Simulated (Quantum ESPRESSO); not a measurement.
# Monolayer T-TaSe2: surface electronic structure, part 6 of 7

Wanted: the bands by layer, the work function or ionisation potential, and valence spectra of monolayer T-TaSe2. The plain 1×1 cell leaves out the charge-density wave that the real sheet forms. Spin–orbit coupling is left out of the bands unless a step names it.

Quantum ESPRESSO 7.5; DFT, PBEsol, plane waves, ultrasoft GBRV pseudopotentials, scalar-relativistic.

So far, work function, upper face (eV): step 5 (planar potential and vacuum level) 4.70.

## Step 8: Constant-energy maps

The bands are solved at chosen points on the fixed potential, and their plane-wave coefficients give each state's share by layer.

Input file bands.in:

```
&control
  calculation = 'bands'
  prefix = 'pes'
  outdir = './tmp'
  pseudo_dir = './pp'
  verbosity = 'high'
/
&system
  ibrav = 0
  nat = 3
  ntyp = 2
  ecutwfc = 40.0
  ecutrho = 200.0
  occupations = 'smearing'
  nbnd = 21
  smearing = 'fd'
  degauss = 0.00367
  nspin = 2
  starting_magnetization(2) = -0.046
/
&electrons
  conv_thr = 3e-09
  mixing_beta = 0.3
  electron_maxstep = 120
  mixing_mode = 'local-TF'
  diago_full_acc = .true.
/
ATOMIC_SPECIES
Se 78.9710 se_pbesol_v1.uspp.F.UPF
Ta 180.9479 ta_pbesol_v1.uspp.F.UPF
CELL_PARAMETERS angstrom
 3.492970690 0.000000000 0.000000000
 -1.746485350 3.024999940 0.000000000
 0.000000000 0.000000000 18.269612950
ATOMIC_POSITIONS crystal
Se 0.666666670 0.333333330 0.588869380
Ta 0.000000000 0.000000000 0.500002330
Se 0.333333330 0.666666670 0.411138310
K_POINTS crystal
121
 0.28397050 -0.26208470 0.00000000 1
 0.35557340 -0.29788620 0.00000000 1
 0.42717640 -0.33368770 0.00000000 1
 0.49877930 -0.36948910 0.00000000 1
 -0.42961770 -0.40529060 0.00000000 1
 -0.35801480 -0.44109210 0.00000000 1
 ! [... 113 more points ...]
 -0.07160300 0.03580150 0.00000000 1
 0.00000000 0.00000000 0.00000000 1
```

Command:

```
> OMP_NUM_THREADS=1 mpirun -n 8 pw.x -nk 8 -in bands.in > bands.out
```

The program printed:

```text
[banner, memory and clock lines left out]
Program PWSCF v.7.5 starts

          URL

     Atomic positions and unit cell read from directory:
     ./tmp/pes.save/

     Message from routine setup:
     using ibrav=0 with symmetry is DISCOURAGED, use correct ibrav instead

     G-vector sticks info

     bravais-lattice index     =            0
     lattice parameter (alat)  =       6.6008  a.u.
     unit-cell volume          =    1302.7055 (a.u.)^3
     number of atoms/cell      =            3
     number of atomic types    =            2
     number of electrons       =        25.00
     number of Kohn-Sham states=           21
     kinetic-energy cutoff     =      40.0000  Ry
     charge density cutoff     =     200.0000  Ry
     Exchange-correlation= SLA  PW   PSX  PSC
                           (   1   4  10   8   0   0   0)

     celldm(1)=   6.600758  celldm(2)=   0.000000  celldm(3)=   0.000000
     celldm(4)=   0.000000  celldm(5)=   0.000000  celldm(6)=   0.000000

     crystal axes: (cart. coord. in units of alat)
               a(1) = (   1.000000   0.000000   0.000000 )
               a(2) = (  -0.500000   0.866025   0.000000 )
               a(3) = (   0.000000   0.000000   5.230394 )

     reciprocal axes: (cart. coord. in units 2 pi/alat)
               b(1) = (  1.000000  0.577351 -0.000000 )
               b(2) = (  0.000000  1.154701  0.000000 )
               b(3) = (  0.000000 -0.000000  0.191190 )

     PseudoPot. # 1 for Se read from file:
     ./pp/se_pbesol_v1.uspp.F.UPF
     Pseudo is Ultrasoft + core correction, Zval =  6.0
     Generated by new atomic code, or converted to UPF format
     Using radial grid of  877 points,  6 beta functions with:
                l(1) =   0
                l(2) =   0
                l(3) =   1
                l(4) =   1
                l(5) =   2
                l(6) =   2
     Q(r) pseudized with  8 coefficients,  rinner =    1.300   1.300   1.300
                                                       1.300   1.300

     PseudoPot. # 2 for Ta read from file:
     ./pp/ta_pbesol_v1.uspp.F.UPF
     Pseudo is Ultrasoft + core correction, Zval = 13.0
     Generated by new atomic code, or converted to UPF format
     Using radial grid of  921 points,  7 beta functions with:
                l(1) =   0
                l(2) =   0
                l(3) =   1
                l(4) =   1
                l(5) =   2
                l(6) =   2
                l(7) =   3
     Q(r) pseudized with  6 coefficients,  rinner =    1.300   1.300   1.300
                                                       1.300   1.300   1.300
                                                       1.300

     atomic species   valence    mass     pseudopotential
     Se                6.00    78.97100     Se( 1.00)
     Ta               13.00   180.94790     Ta( 1.00)

     Starting magnetic structure
     atomic species   magnetization
     Se              0.000
     Ta             -0.046

     12 Sym. Ops., with inversion, found

                                    s                        frac. trans.

      isym =  1     identity

 cryst.   s( 1) = (     1          0          0      )
                  (     0          1          0      )
                  (     0          0          1      )

 cart.    s( 1) = (  1.0000000  0.0000000  0.0000000 )
                  (  0.0000000  1.0000000  0.0000000 )
                  (  0.0000000  0.0000000  1.0000000 )

      isym =  2     180 deg rotation - cart. axis [1,0,0]

 cryst.   s( 2) = (     1          0          0      )
                  (    -1         -1          0      )
                  (     0          0         -1      )

 cart.    s( 2) = (  1.0000000  0.0000000  0.0000000 )
                  (  0.0000000 -1.0000000  0.0000000 )
                  (  0.0000000  0.0000000 -1.0000000 )

      isym =  3     120 deg rotation - cryst. axis [0,0,1]

 cryst.   s( 3) = (     0          1          0      )
                  (    -1         -1          0      )
                  (     0          0          1      )

 cart.    s( 3) = ( -0.5000000 -0.8660258  0.0000000 )
                  (  0.8660250 -0.5000000  0.0000000 )
                  (  0.0000000  0.0000000  1.0000000 )

      isym =  4     120 deg rotation - cryst. axis [0,0,-1]

 cryst.   s( 4) = (    -1         -1          0      )
                  (     1          0          0      )
                  (     0          0          1      )

 cart.    s( 4) = ( -0.5000000  0.8660258  0.0000000 )
                  ( -0.8660250 -0.5000000  0.0000000 )
                  (  0.0000000  0.0000000  1.0000000 )

      isym =  5     180 deg rotation - cryst. axis [0,1,0]

 cryst.   s( 5) = (    -1         -1          0      )
[...]
cart.    s( 5) = ( -0.5000000 -0.8660258  0.0000000 )
[...]
isym =  6     180 deg rotation - cryst. axis [1,1,0]

 cryst.   s( 6) = (     0          1          0      )
[...]
cart.    s( 6) = ( -0.5000000  0.8660258  0.0000000 )
[...]
isym =  7     inversion

 cryst.   s( 7) = (    -1          0          0      )
[...]
cart.    s( 7) = ( -1.0000000 -0.0000000  0.0000000 )
[...]
isym =  8     inv. 180 deg rotation - cart. axis [1,0,0]

 cryst.   s( 8) = (    -1          0          0      )
[...]
cart.    s( 8) = ( -1.0000000 -0.0000000  0.0000000 )
[...]
isym =  9     inv. 120 deg rotation - cryst. axis [0,0,1]

 cryst.   s( 9) = (     0         -1          0      )
[...]
cart.    s( 9) = (  0.5000000  0.8660258  0.0000000 )
[...]
isym = 10     inv. 120 deg rotation - cryst. axis [0,0,-1]

 cryst.   s(10) = (     1          1          0      )
[...]
cart.    s(10) = (  0.5000000 -0.8660258  0.0000000 )
[...]
isym = 11     inv. 180 deg rotation - cryst. axis [0,1,0]

 cryst.   s(11) = (     1          1          0      )
                  (     0         -1          0      )
                  (     0          0          1      )

 cart.    s(11) = (  0.5000000  0.8660258  0.0000000 )
                  (  0.8660250 -0.5000000  0.0000000 )
                  (  0.0000000  0.0000000  1.0000000 )

      isym = 12     inv. 180 deg rotation - cryst. axis [1,1,0]

 cryst.   s(12) = (     0         -1          0      )
                  (    -1          0          0      )
                  (     0          0          1      )

 cart.    s(12) = (  0.5000000 -0.8660258  0.0000000 )
                  ( -0.8660250 -0.5000000  0.0000000 )
                  (  0.0000000  0.0000000  1.0000000 )

[...]
4.4747   5.8030   6.0867   6.4210   6.8786

          k = 0.4272-0.1387 0.0000 (  5552 PWs)   bands (ev):

   -68.5198 -35.1148 -35.0037 -34.8991 -13.0436 -12.7278  -5.5130  -4.5116
    -3.6410  -3.1653  -2.1962  -2.1005  -0.0207   1.9263   2.6594   3.8874
     4.8908   5.5040   6.1554   6.8238   7.3876

          k = 0.4988-0.1387 0.0000 (  5555 PWs)   bands (ev):

   -68.5190 -35.1261 -35.0166 -34.8951 -12.9133 -12.5860  -5.7744  -4.5076
    -3.5505  -3.2585  -2.5603  -2.3171   0.2013   2.0869   2.7059   3.8409
     4.8896   5.6880   6.1172   7.4667   7.8739

          k =-0.4296-0.7160 0.0000 (  5550 PWs)   bands (ev):

   -68.5186 -35.1262 -35.0294 -34.8929 -12.8346 -12.5173  -5.7937  -4.5094
    -3.5773  -3.2682  -2.9478  -2.4187   0.4233   2.2530   2.5009   3.8157
     4.7522   6.0604   6.1983   7.8931   8.2852

          k =-0.3580-0.7160 0.0000 (  5548 PWs)   bands (ev):

   -68.5186 -35.1179 -35.0396 -34.8926 -12.7838 -12.5545  -5.5862  -4.5529
    -3.6492  -3.2598  -3.2008  -2.4982   0.7023   2.0003   2.4847   3.6763
     4.8907   6.1423   6.5598   7.6232   8.3211

          k =-0.2864-0.7160 0.0000 (  5569 PWs)   bands (ev):

   -68.5188 -35.1091 -35.0419 -34.8938 -12.7529 -12.6737  -5.3018  -4.6106
    -3.7013  -3.3201  -3.2523  -2.4592   1.0303   1.5032   2.6069   3.4643
     5.1240   6.1966   6.9705   7.1880   7.8522

          k =-0.2148 0.4387 0.0000 (  5575 PWs)   bands (ev):

   -68.5192 -35.1076 -35.0314 -34.8958 -12.8281 -12.7361  -5.2414  -4.5979
    -3.5019  -3.3855  -3.2195  -2.2881   0.9074   1.4431   2.6791   3.3959
     5.1272   6.2507   6.8942   7.0237   7.5503

          k =-0.1432 0.4387 0.0000 (  5567 PWs)   bands (ev):

[...]
4.9975   5.8573   6.4915   6.9701   7.4648

          k =-0.0716 0.4387 0.0000 (  5551 PWs)   bands (ev):

[...]
4.8366   5.3719   6.0084   6.7620   7.3266

          k = 0.0000 0.4387 0.0000 (  5530 PWs)   bands (ev):

[...]
4.5777   5.1328   5.7100   6.6785   7.2315

          k = 0.2840-0.0671 0.0000 (  5558 PWs)   bands (ev):

[...]
4.0469   5.4023   5.8702   6.3418   7.0404

          k = 0.3556-0.0671 0.0000 (  5558 PWs)   bands (ev):

[...]
4.3927   5.9276   6.3302   6.6372   6.9279

          k = 0.4272-0.0671 0.0000 (  5565 PWs)   bands (ev):

[...]
4.8806   6.1588   6.5156   6.8971   7.2800

          k = 0.4988-0.0671 0.0000 (  5569 PWs)   bands (ev):

[...]
5.0991   6.0731   6.7167   7.1844   7.6815

          k =-0.4296-0.6444 0.0000 (  5552 PWs)   bands (ev):

[...]
4.8965   6.1491   6.8140   7.6235   8.4083

          k =-0.3580-0.6444 0.0000 (  5568 PWs)   bands (ev):

[...]
k =-0.2864-0.6444 0.0000 (  5564 PWs)   bands (ev):

[...]
k =-0.2148-0.6444 0.0000 (  5558 PWs)   bands (ev):

[...]
k =-0.1432-0.6444 0.0000 (  5553 PWs)   bands (ev):

[...]
k =-0.0716 0.5103 0.0000 (  5557 PWs)   bands (ev):

[...]
k = 0.0000 0.5103 0.0000 (  5558 PWs)   bands (ev):

[...]
k = 0.2840 0.0045 0.0000 (  5561 PWs)   bands (ev):

[...]
k = 0.3556 0.0045 0.0000 (  5559 PWs)   bands (ev):

[...]
k = 0.4272 0.0045 0.0000 (  5575 PWs)   bands (ev):

[...]
k = 0.4988 0.0045 0.0000 (  5577 PWs)   bands (ev):

[...]
k =-0.4296-0.5728 0.0000 (  5567 PWs)   bands (ev):

[...]
k =-0.3580-0.5728 0.0000 (  5547 PWs)   bands (ev):

[...]
k =-0.2864-0.5728 0.0000 (  5565 PWs)   bands (ev):

[...]
k =-0.2148-0.5728 0.0000 (  5546 PWs)   bands (ev):

[...]
k =-0.1432-0.5728 0.0000 (  5553 PWs)   bands (ev):

[...]
k =-0.0716-0.5728 0.0000 (  5546 PWs)   bands (ev):

[...]
k = 0.0000-0.5728 0.0000 (  5542 PWs)   bands (ev):

[...]
k = 0.2840 0.0761 0.0000 (  5556 PWs)   bands (ev):

[...]
k = 0.3556 0.0761 0.0000 (  5556 PWs)   bands (ev):

[...]
k = 0.4272 0.0761 0.0000 (  5563 PWs)   bands (ev):

[...]
k = 0.4988 0.0761 0.0000 (  5571 PWs)   bands (ev):

[...]
k =-0.4296-0.5012 0.0000 (  5554 PWs)   bands (ev):

[...]
k =-0.3580-0.5012 0.0000 (  5564 PWs)   bands (ev):

[...]
k = 0.0000-0.5012 0.0000 (  5558 PWs)   bands (ev):

[...]
k = 0.2840 0.1477 0.0000 (  5563 PWs)   bands (ev):

[...]
k = 0.3556 0.1477 0.0000 (  5553 PWs)   bands (ev):

[...]
k = 0.4272 0.1477 0.0000 (  5554 PWs)   bands (ev):

[...]
k = 0.4988 0.1477 0.0000 (  5561 PWs)   bands (ev):

[...]
k = 0.0000-0.4296 0.0000 (  5528 PWs)   bands (ev):

[...]
k = 0.2840 0.2193 0.0000 (  5561 PWs)   bands (ev):

[...]
k = 0.3556 0.2193 0.0000 (  5525 PWs)   bands (ev):

[...]
k = 0.0000-0.3580 0.0000 (  5554 PWs)   bands (ev):

[...]
k = 0.0000-0.2864 0.0000 (  5566 PWs)   bands (ev):

[...]
k = 0.4988 0.3625 0.0000 (  5550 PWs)   bands (ev):

[...]
k =-0.1432-0.2148 0.0000 (  5579 PWs)   bands (ev):

[...]
k =-0.0716-0.2148 0.0000 (  5590 PWs)   bands (ev):

[...]
k = 0.0000-0.2148 0.0000 (  5583 PWs)   bands (ev):

[...]
k = 0.2840 0.4341 0.0000 (  5571 PWs)   bands (ev):

[...]
k = 0.3556 0.4341 0.0000 (  5550 PWs)   bands (ev):

[...]
k = 0.4272 0.4341 0.0000 (  5548 PWs)   bands (ev):

[...]
k = 0.4988 0.4341 0.0000 (  5561 PWs)   bands (ev):

[...]
k =-0.4296-0.1432 0.0000 (  5550 PWs)   bands (ev):

[...]
k =-0.3580-0.1432 0.0000 (  5551 PWs)   bands (ev):

[...]
4.4923   5.7517   6.1074   6.4013   6.8860

          k =-0.2864-0.1432 0.0000 (  5567 PWs)   bands (ev):

[...]
4.3484   5.6089   5.9521   6.3638   6.7001

          k =-0.2148-0.1432 0.0000 (  5583 PWs)   bands (ev):

[...]
4.2530   5.1784   5.6165   6.1174   6.9768

          k =-0.1432-0.1432 0.0000 (  5595 PWs)   bands (ev):

[...]
4.0886   4.8496   5.2980   5.7584   7.1579

          k =-0.0716-0.1432 0.0000 (  5617 PWs)   bands (ev):

[...]
-2.8800  -1.6717  -1.6084  -0.9679   0.4344   1.1503   1.4060   3.5298
     4.0735   4.6338   5.0864   5.4909   6.7871

          k = 0.0000-0.1432 0.0000 (  5603 PWs)   bands (ev):

   -68.5250 -34.9850 -34.9642 -34.9277 -14.1793 -13.1400  -5.4632  -3.6300
    -2.8752  -1.6832  -1.4801  -0.7171   0.3039   1.2235   1.2674   3.5061
     4.2451   4.5428   5.0088   5.3845   6.5739

          k = 0.2840 0.5057 0.0000 (  5561 PWs)   bands (ev):

   -68.5184 -35.1043 -35.0601 -34.8916 -12.6677 -12.6018  -5.2352  -4.6377
    -4.1407  -3.3009  -3.0875  -2.7251   1.2879   1.5350   2.3467   3.7000
     4.8963   6.0870   7.3380   7.4770   8.4835

          k = 0.3556 0.5057 0.0000 (  5569 PWs)   bands (ev):

   -68.5183 -35.1058 -35.0618 -34.8911 -12.6803 -12.5518  -5.3113  -4.6039
    -4.1729  -3.2293  -3.1469  -2.7379   1.1125   1.9257   2.1253   3.8555
     4.7126   6.0873   7.1595   7.8955   8.6987

          k = 0.4272 0.5057 0.0000 (  5554 PWs)   bands (ev):

   -68.5185 -35.1135 -35.0475 -34.8921 -12.7432 -12.5586  -5.4797  -4.5764
[... further rows ...]
```

Wall time 1.8 min (8 MPI ranks of Arm Neoverse V2, shared host).

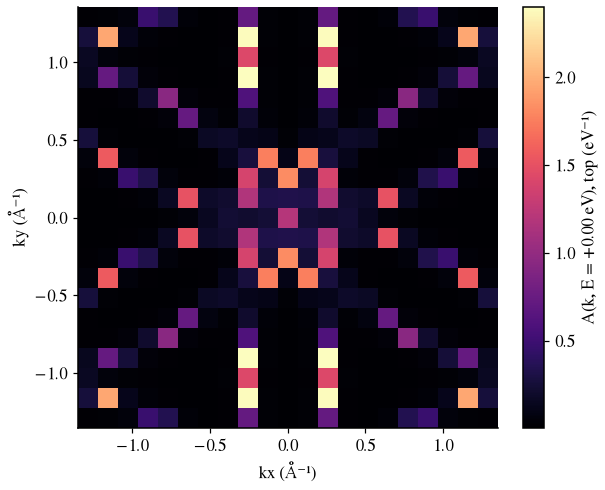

A(k, E = +0.00 eV), top over kx and ky. Zero: Fermi level; centre [0, 0, 0]; axes [1, 0, 0], [0, 1, 0].

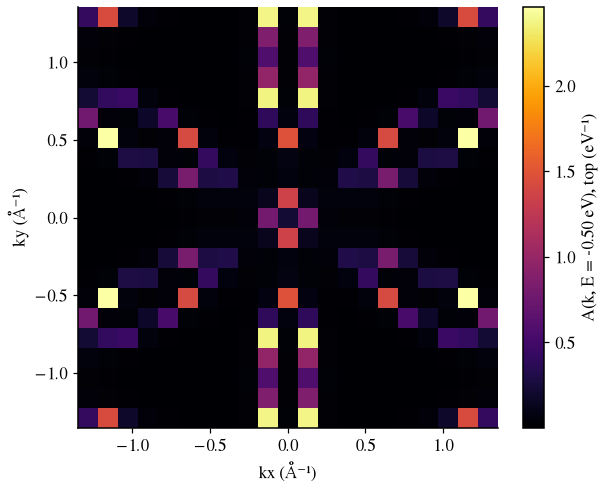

A(k, E = -0.50 eV), top over kx and ky. Zero: Fermi level; centre [0, 0, 0]; axes [1, 0, 0], [0, 1, 0].

Levels are drawn here with a half width of 0.05 eV, so heights of A(k,E) don't compare between steps with other widths.

In the map at +0.00 eV the intensity peaks 0.94 Å⁻¹ from the map's centre (the map runs past the first zone), and 12 % of the points pass 30 % of that peak; the grid step of 0.13 Å⁻¹ is coarse against sharp contours.

(Continued in part 7 of 7.)

[Logs are printed without paths, hosts, clocks, repeated set-up lines and the standing remarks that a program may print on its own settings, such as how far it seeks lower states.]

[Hosts, paths, dates, database ids (printed as entryN), source tags and the programs' standing remarks are cut or masked in the printed files.]

[Maps of the electrostatic potential energy from the unnamed code leave out the sawtooth potential of an applied field or a dipole correction, so their vacuum need not be flat; work functions include it.]
